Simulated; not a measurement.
# The cluster Al₄Sb₄: reading failed and doubtful runs

Aim: try 1 input for the cluster Al₄Sb₄ as typed, read how each ends, and find what has to change.

Program: an electronic-structure code, Gaussian basis. Level of theory: the settings change from run to run. These are calculated values, not measurements.

12 further runs of the same task are left out: 9 that didn't finish, 3 set aside as unsound or not needed. Runs told in other sessions of the task aren't counted.

### Step 1. The geometry

The structure was relaxed beforehand with r2SCAN-D4/def2-SVP. Sb takes a core potential in def2 sets; no spin-orbit term is included.

8 atoms, charge 0, spin multiplicity 1.

Atoms are counted from 1 here; the program's logs count them from 0.

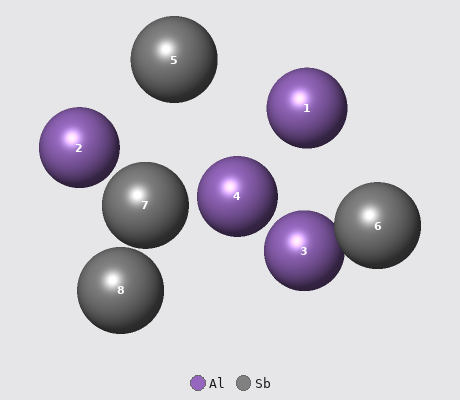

The geometry (aluminium purple, antimony grey); atoms are numbered from 1 in the order of the file.

### Step 2. Input 1

The input, in.yaml:

```yaml
crystal:
  periodic: [false, false, false]
  atoms:
    - {symbol: Al, position_ang: [-0.643246, -0.324221, 2.256852]}
    - {symbol: Al, position_ang: [1.575752, 2.171968, -1.343214]}
    - {symbol: Al, position_ang: [-0.768712, -2.382553, 0.689131]}
    - {symbol: Al, position_ang: [-0.776119, 0.537243, -0.539938]}
    - {symbol: Sb, position_ang: [1.069176, 1.616121, 1.334018]}
    - {symbol: Sb, position_ang: [-2.836355, -0.719426, 0.336243]}
    - {symbol: Sb, position_ang: [1.669702, -0.923463, -0.065905]}
    - {symbol: Sb, position_ang: [0.709780, 0.024332, -2.667178]}
basis:
  gaussian: {orbitals: def2-mTZVPP, fitting: {mean_field: def2-universal-jkfit}}
total_charge: 1
magnetization: {spin_polarized: true, initial_magnetization: 1}
hamiltonian: {xc: {name: HF}, dispersion: rvv10}
```

On the command line:

```bash
$ dft run in.yaml --threads 4 --pin off --events-out ev --progress --plain --max-ram 4787MiB
```

The log of the run:

```text
Error: inconsistent input (hamiltonian.dispersion, hamiltonian.xc): `dispersion: rvv10` has no transferable b for PBE exchange — Sabatini et al. (2013) fitted b=6.3 to rPW86, and the PBE refits of Peng & Perdew (2017) are task-dependent (b=6.6 S22 / b=10.0 layered). Use `xc: {exchange: rpw86, correlation: pbe}` for the original rVV10 or `xc: r2scan` for the r²SCAN+rVV10 pairing
```

Run time: 0.05 s. Hardware: 4 threads of Arm Neoverse V1, shared host.

What is wrong: The program refused the input. The dispersion term doesn't go with the functional. It also asks for charge 1 and multiplicity 2, another species or state than the molecule above. Fix: leave the dispersion key out, or pick one that has parameters for this functional, and set charge and spin to those of the species named.

### Step 3. Summary

| input | level | ended | cause | time |
| --- | --- | --- | --- | --- |
| 1 | HF/def2-mTZVPP | refused | the dispersion term doesn't go with the functional | 0.05 s |

1 refused. A refusal costs next to no computing time.
